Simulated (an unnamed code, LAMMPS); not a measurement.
**What do other settings change for liquid furan at 340 K (162 atoms)?**

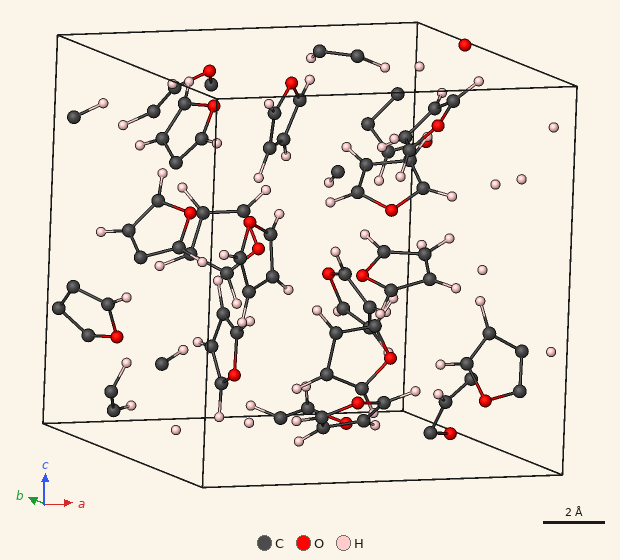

The cell (carbon dark grey, oxygen red, hydrogen pink). Bonds to atoms that aren't drawn are left out. Some periodic images of atoms are drawn too.

Density of this cell: 0.940 g/cm³. The cell holds 162 atoms: 72 C, 18 O and 72 H. Its edges and angles: a = 12.936 Å, b = 12.936 Å, c = 12.936 Å, α = 90.0°, β = 90.0°, γ = 90.0°. 18 furan placed at random, at 0.94 g/cm³; overlaps pushed apart, then 10 ps at 490 K with MMFF94 bonds, angles, torsions, charges and radii (Halgren, J. Comput. Chem. 17, 490 (1996)) in harmonic and 12-6 forms. Snapshot after 20 ps at 340 K and fixed volume.

Geometry: as built.

Reference run: Kohn-Sham DFT, PBE+D4, PAW (set soft_2), plane waves (unnamed code), cutoff 420 eV, Γ point, gaussian smearing of 0.025 eV.

| Quantity | Value |
| --- | --- |
| r.m.s. force component | 0.9583 eV/Å |
| pressure | 0.3723 GPa |
| gap (highest filled to lowest empty level) | 3.703 eV |
| SCF cycles | 11 |
| time | 17 s on 8 threads of Arm Neoverse V2, shared host |

Variants, in no order:
A. scf.n_extra_bands = 8 and total_charge = 1
B. functional PBEsol+D4
C. support functions low
D. own harder PAW set (930 eV)

Q: Order the variants from the smallest to the largest r.m.s. change of the forces.

C, D, A, B.

```
                                      variant  Δ force, r.m.s. (meV/Å)  share of r.m.s. force (%)
                     C. support functions low                     4.79                      0.500
               D. own harder PAW set (930 eV)                     15.9                       1.66
A. scf.n_extra_bands = 8 and total_charge = 1                     57.8                       6.03
                      B. functional PBEsol+D4                      164                       17.1
```

[Logs are printed without paths, hosts, clocks, repeated set-up lines and the standing remarks that a program may print on its own settings, such as how far it seeks lower states.]

[Hosts, paths, dates, database ids (printed as entryN), source tags and the programs' standing remarks are cut or masked in the printed files.]

[The MMFF94 radii named for the starting cell were scaled by 0.96; in molecules described by MMFF94, hydrogen bound to N, O or S took a small fixed 12-6 site in their place.]
